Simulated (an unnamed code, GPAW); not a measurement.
**Second-order optical response of WS2**

Aim: the second-order susceptibility of WS2, which has no centre of inversion. The cell is first relaxed with the unnamed code.

Calculated with GPAW 26.7.0; DFT, RPBE, plane-wave PAW (GPAW data sets), scalar-relativistic, independent-particle second-harmonic generation.

## 1. Starting point

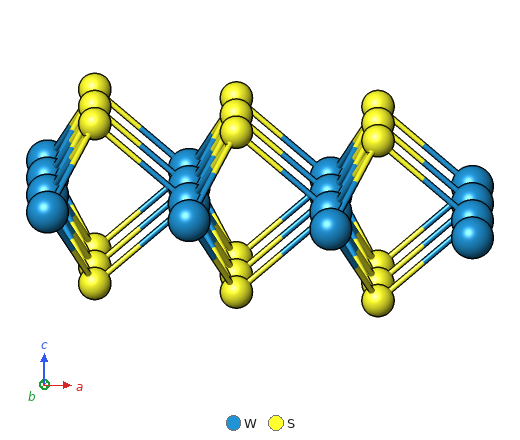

The starting structure, seen nearly edge on (tungsten blue, sulfur yellow). 3×3×1 cells are drawn. Bonds to atoms that aren't drawn are left out. Some periodic images of atoms are drawn too.

The cell holds 3 atoms: 1 W and 2 S. Its edges and angles: a = 3.180 Å, b = 3.180 Å, c = 30.050 Å, α = 90.0°, β = 90.0°, γ = 120.0°. It derives from WS2. One layer cut from layered WS2. Vacuum lies along c. The height across the vacuum is the one that the program set for its solve, not the one typed.

As a file:

```cif
data_structure
_symmetry_space_group_name_H-M 'P 1'
_symmetry_Int_Tables_number 1
_cell_length_a 3.1800
_cell_length_b 3.1800
_cell_length_c 30.0500
_cell_angle_alpha 90.000
_cell_angle_beta 90.000
_cell_angle_gamma 120.000
_cell_volume 263.17
loop_
_atom_site_label
_atom_site_type_symbol
_atom_site_fract_x
_atom_site_fract_y
_atom_site_fract_z
_atom_site_occupancy
W1 W 0.00000 0.00000 0.31822 1
S2 S 0.33333 0.66667 0.26622 1
S3 S 0.33333 0.66667 0.37022 1
```

## 2. Relaxation

Spectra hang on bond lengths, so the cell is first brought to its minimum.

This step: DFT, RPBE, plane-wave PAW, default files, scalar-relativistic, relaxation (unnamed code).

input.yaml reads:

```yaml
crystal:
  lattice:
    - [3.18, 0.0, 0.0]
    - [-1.59, 2.75396078, 0.0]
    - [0.0, 0.0, 19.125]
  atoms:
    - { symbol: W, position: [0.0, 0.0, 0.5] }
    - { symbol: S, position: [0.33333333, 0.66666667, 0.41830065] }
    - { symbol: S, position: [0.33333333, 0.66666667, 0.58169935] }
  periodic: [true, true, false]
kpoints:
  mp_grid: { grid: [8, 8, 1] }
scf:
  occupations: { method: fermi_dirac, width: 0.05 }
hamiltonian:
  xc: rpbe
output:
  forces: true
  stress: true
relax:
  f_tol: 0.02
  max_steps: 50
  cell: {}
```

Run with:

```bash
> dft run input.yaml --threads 1 --pin off --max-ram 4096MiB --backend cpu --events-out ev --progress --plain --runs-dir out
```

Numbers of over 12 decimals in the logs are rounded to 6 here.

Log:

```text
[...]
F+E_penalty+E_count = -12211.07061554 eV   max|allowed force component| = 2.094e-3 eV/Å   (the final SCF, on the basis selected at the relaxed cell)
  cell:  # Å, volume = 268.0892 Å³
    - [3.209609, 0.0, 0.0]
    - [-1.604804, 2.779603, 0.0]
    - [0.0, 0.0, 30.050000275]
  atoms:
    - { symbol: W, position: [4.1119371588776395e-18, 5.3455182651819e-17, 0.318220] }
    - { symbol: S, position: [0.333333, 0.666667, 0.265871] }
    - { symbol: S, position: [0.333333, 0.666667, 0.370568] }
[key lines of the parts left out:]
SCF converged after 6 iterations
Free energy (F): -12211.070616 eV
Fermi energy:    -4.674501 eV
P = ½ c Tr σ = 0.0322 N/m
```

The job ended after 19 s (1 thread of Arm Neoverse V2, shared host; peak memory 0.41 GiB).

With the open boundary the program solves in a cell lengthened to 30.1 Å along the normal; volumes below are of that cell.

The steps of the relaxation:

```
step  energy less that of the first step (eV)  largest force component (eV/Å)  volume (Å³)
   1                                   0.0000                          0.4096       263.17
   2                                  -0.0162                          0.0968       268.81
   3                                  -0.0168                          0.0153       268.49
   4                                  -0.0168                          0.0020       268.09
  5*                                  -0.0170                          0.0021       268.09
```

Relaxation steps marked * repeat the geometry before them on a plane-wave basis chosen anew for their cell, so energy and pressure can jump there.

The run keeps the 12 symmetry operations that it works with, so distortions that break them were not tested.

```csv
cell as run,before,after,change
a (Å),3.180,3.210,+0.9 %
b (Å),3.180,3.210,+0.9 %
```

The atoms that moved most (Å, along periodic axes as changes of fractional coordinates times the final cell, across vacuum about the mean position):

| atom | dx | dy | dz | length |
| --- | --- | --- | --- | --- |
| S2 | 0.000 | 0.000 | -0.011 | 0.011 |
| S3 | 0.000 | 0.000 | 0.011 | 0.011 |

The relaxed structure:

```
W S
1.0
     3.20961    0.00000    0.00000
    -1.60480    2.77960    0.00000
     0.00000    0.00000   30.05000
W S
1 2
Cartesian
  0.0000 0.0000 9.5625
  0.0000 1.8531 7.9894
  0.0000 1.8531 11.1356
```

The relaxation ends with a largest force component of 0.0021 eV/Å.

## 3. Ground state

The self-consistent density comes first; it also tells whether there is a gap, which decides the occupations and the need for a Drude term.

This step: DFT, RPBE, plane-wave PAW (GPAW data sets), scalar-relativistic, ground state (GPAW 26.7.0).

The cell differs from the one that the last finished run ended in (c 30.050 → 19.125 Å).

gs.py reads:

```python
from ase import Atoms
from ase.dft.bandgap import bandgap
from gpaw import GPAW, PW, FermiDirac

atoms = Atoms(['W', 'S', 'S'],
              cell=[[3.20960895, 0.00000000, 0.00000000],
                    [-1.60480448, 2.77960289, 0.00000000],
                    [0.00000000, 0.00000000, 19.12500000]],
              scaled_positions=[[0.00000000, 0.00000000, 0.50000000],
                                [0.33333333, 0.66666667, 0.41774783],
                                [0.33333333, 0.66666667, 0.58225217]],
              pbc=[True, True, False])
atoms.calc = GPAW(mode=PW(450), xc='RPBE', kpts={'size': (8, 8, 1), 'gamma': True},
                  occupations=FermiDirac(0.05), maxiter=150, txt='gs.txt')
print('energy (eV)', atoms.get_potential_energy())
print('Fermi level (eV)', atoms.calc.get_fermi_level())
print('valence electrons', atoms.calc.get_number_of_electrons())
print('gap (eV)', bandgap(atoms.calc, output=None)[0])
print('direct gap (eV)', bandgap(atoms.calc, direct=True, output=None)[0])
atoms.calc.write('gs.gpw')
```

Run with:

```bash
> OMP_NUM_THREADS=1 python gs.py
```

Log:

```text
__  _  _
 | _ |_)|_||  |
 |__||  | ||/\| - 26.7.0

Versions:
  Python: 3.12.14
  ASE:    3.29.0
  Numpy:  2.5.5
  Scipy:  1.18.1
  Libxc:  7.0.0

Input parameters:
  mode=PW(ecut=450.000000),
  kpts=MonkhorstPack(size=(8, 8, 1), gamma=True),
  maxiter=150,
  occupations=Occupations(name='fermi-dirac', width=0.05, fixmagmom=False),
  xc=XC(name='RPBE')

Diagonalizing LCAO Hamiltonian
Converting LCAO to pw mode

[...]
|         18 |         3.955 |     0.000 |
|         19 |         4.168 |     0.000 |

Gap: 1.995 eV
Transition (v -> c):
  (s=0, k=0, n=12, [0.00, 0.00, 0.00]) -> (s=0, k=13, n=13, [0.38, 0.25, 0.00])
Direct/indirect transitions are different
Direct gap: 2.178 eV
Transition at: (s=0, k=13, n=12, [0.38, 0.25, 0.00])
vacuum-level: 4.351  # V

--- standard output ---
energy (eV) -21.060331
Fermi level (eV) -0.312837
valence electrons 26.0
gap (eV) 1.995116
direct gap (eV) 2.178359
[key lines of the parts left out:]
Converged in 15 steps
Free energy:     -21.060331
dipole moment: (-9.381507, -8.365257, 0.000022)  # |e|*Ang
```

This step gave:

```
energy                 : -21.06 eV
Fermi energy           : -0.3128 eV
gap on the k-mesh      : 1.995 eV
direct gap on the mesh : 2.178 eV
electrons              : 26
```

There is a gap, 2.00 eV on this mesh (points off the mesh can give less).

## 4. Momentum matrix elements

Second-order sums need momentum matrix elements between all pairs of bands on a mesh that isn't folded by the point group.

This step: DFT, RPBE, plane-wave PAW (GPAW data sets), scalar-relativistic, bands at fixed density, momentum matrix elements (GPAW 26.7.0).

nlo.py reads:

```python
from ase.dft.bandgap import bandgap
from gpaw import GPAW, FermiDirac
from gpaw.nlopt.matrixel import make_nlodata

calc = GPAW('gs.gpw').fixed_density(kpts={'size': (24, 24, 1), 'gamma': True}, nbands=32, convergence={'bands': 26},
                                    occupations=FermiDirac(0.001), symmetry={'point_group': False, 'time_reversal': True}, txt='nlo.txt')
print('gap (eV)', bandgap(calc, output=None)[0])
print('direct gap (eV)', bandgap(calc, direct=True, output=None)[0])
print('top band over the Fermi level (eV)', min(calc.get_eigenvalues(kpt=k)[25] for k in range(len(calc.get_ibz_k_points()))) - calc.get_fermi_level())
calc.write('nlo.gpw', mode='all')
make_nlodata('nlo.gpw', ni=1, nf=26).write('mml.npz')
```

Run with:

```bash
> OMP_NUM_THREADS=1 python nlo.py
```

Log:

```text
Diagonalizing LCAO Hamiltonian
Converting LCAO to pw mode
convergence criteria:
- Maximum integral of absolute [eigenst]ate change: 4e-08 eV^2 / valence electron
maximum number of iterations: 150

SCF iterations
|iter     |      energy | eigst |  dens |
|iter:   1||             | +2.14 |       |
|iter:   2||             | +0.92 |       |
|iter:   3||             | -0.27 |       |
[...]
|iter:   9||             | -6.14 |       |
|iter:  10||             | -6.80 |       |
|iter:  11||             | -7.40c|       |
SCF steps: 11
  __  _  _
 | _ |_)|_||  |
[...]
Python: 3.12.14
  ASE:    3.29.0
  Numpy:  2.5.5
  Scipy:  1.18.1
  Libxc:  7.0.0

Input parameters:
  mode=PW(ecut=450.000000),
  convergence={'bands': 26},
  gpts=array([16, 16, 96]),
  kpts=MonkhorstPack(size=(24, 24, 1), gamma=True),
  maxiter=150,
  nbands=32,
  occupations=Occupations(name='fermi-dirac', width=0.001, fixmagmom=False),
  parallel={},
  symmetry=Symmetry(point_group=False),
  xc=XC(name='RPBE')

--- standard output ---
gap (eV) 1.733824
direct gap (eV) 1.739588
top band over the Fermi level (eV) 9.440039
Calculating momentum matrix elements for spin channel 0.
```

Read-outs, printed or worked out from the files:

```
direct gap on the mesh : 1.740 eV
```

## 5. Second-harmonic generation

The second-order response, which needs sums over three bands.

This step: DFT, RPBE, plane-wave PAW (GPAW data sets), scalar-relativistic, independent-particle second-harmonic generation (GPAW 26.7.0).

shg.py reads:

```python
import numpy as np
from gpaw.mpi import world
from gpaw.nlopt.basic import NLOData
from gpaw.nlopt.shg import get_shg

nlodata = NLOData.load('mml.npz', comm=world)
w = np.linspace(0.05, 6, 121)
for pol in ['xxy']:
    x = get_shg(nlodata, freqs=w, eta=0.1, pol=pol, eshift=0.5, gauge='lg', out_name=f'shg_{pol}.npy')
    np.savetxt(f'shg_{pol}.txt', np.c_[w, x[1].real * 1e12, x[1].imag * 1e12], fmt='%.5g', header='eV, Re and Im chi(2) in pm/V')
```

Run with:

```bash
> OMP_NUM_THREADS=1 python shg.py
```

Log:

```text

--- standard output ---
Calculating SHG spectrum (in 1 cores).
Calculation in the lg gauge for element xxy.
```

Numbers from this step:

* largest chi(2) component at low energy: 64.14 nm pm/V
* largest chi(2) at a resonance: 378.4 nm pm/V

|χ(2)(−2ω;ω,ω)|, xxy against pump photon energy:

| pump photon energy (eV) | \|χ(2)(−2ω;ω,ω)\|, xxy (nm pm/V) |
| --- | --- |
| 0.5 | 76.8 |
| 1.0 | 163 |
| 1.5 | 265 |
| 2.0 | 160 |
| 2.5 | 308 |
| 3.0 | 251 |
| 3.5 | 361 |
| 4.0 | 219 |
| 4.5 | 166 |
| 5.0 | 131 |
| 5.5 | 53.1 |
| 6.0 | 33.8 |

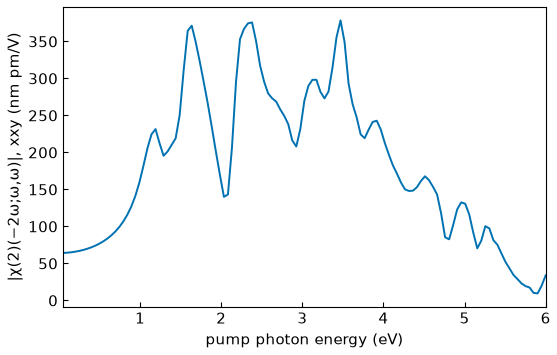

|χ(2)(−2ω;ω,ω)|, xxy, plotted against pump photon energy.

## 6. Summary of results

```
largest chi(2) component at low energy (second-harmonic generation, xxy, scissors 0.5 eV) : 64.1 nm pm/V
```

In words: The largest component at low energy is 64.1 nm pm/V with a scissors shift of 0.5 eV; the highest resonance of the components run reaches 378 nm pm/V on the program's fine grid, a height that hangs on mesh and broadening. Heights and fine structure depend on the k-mesh and the broadening typed. These are independent-particle sums without local fields or excitons; the scissors shift is typed, and χ(2) falls as the gap grows. The scripts print values over the cell's volume; the tables give them times the cell height, 1.91 nm. Spin-orbit coupling is left out although heavy atoms are present. Besides steps told in other documents, this task had 2 runs with a known fault of program or setting; those not told in a step above aren't shown.

[Machine, clock and banner lines and Python warnings are left out of the logs.]

[Logs are printed without paths, hosts, clocks, repeated set-up lines and the standing remarks that a program may print on its own settings, such as how far it seeks lower states.]

[Hosts, paths, dates, database ids (printed as entryN), source tags and the programs' standing remarks are cut or masked in the printed files.]
